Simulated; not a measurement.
# Migration path: V_O in TiO₂

An O vacancy in TiO₂ (Pbcn), in a supercell of 96 atoms with charge +2. A path for an O atom between two relaxed sites was found by the nudged elastic band method with five images, the highest of which climbs to the saddle (PBEsol). Points are images; the line only guides the eye.

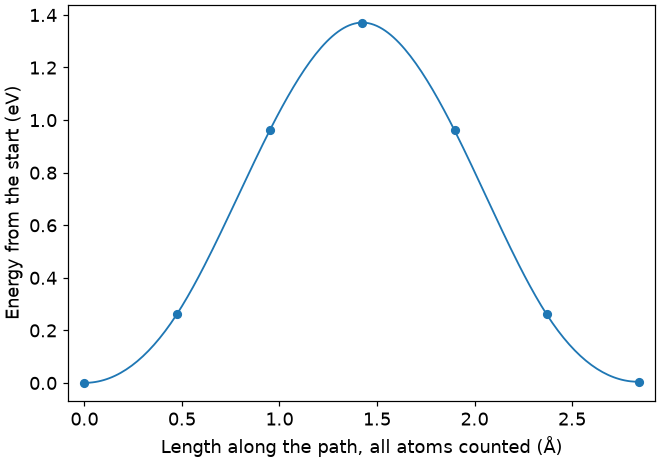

The barrier is 1.37 eV, the same both ways to within 0.01 eV. At the highest image the moving O atom is 1.82 Å from its nearest neighbour, a Ti atom, against 1.90 Å at the start. With an assumed attempt frequency of 10¹³ per second, that means practically no hops at 400 K. Charged cells stand in a uniform background. The host's structure is taken as given; whether TiO₂ has it at room conditions isn't tested.

Unless a measurement is named, the values are calculated.

Run time: 46 s on 1 × NVIDIA GB200 (shared by up to 2 runs) with 32 threads of Arm Neoverse V2, shared host (nudged elastic band, PBEsol, Ti32O63, 95 atoms, charge +2, k-mesh 1×1×1, cutoff 420 eV).
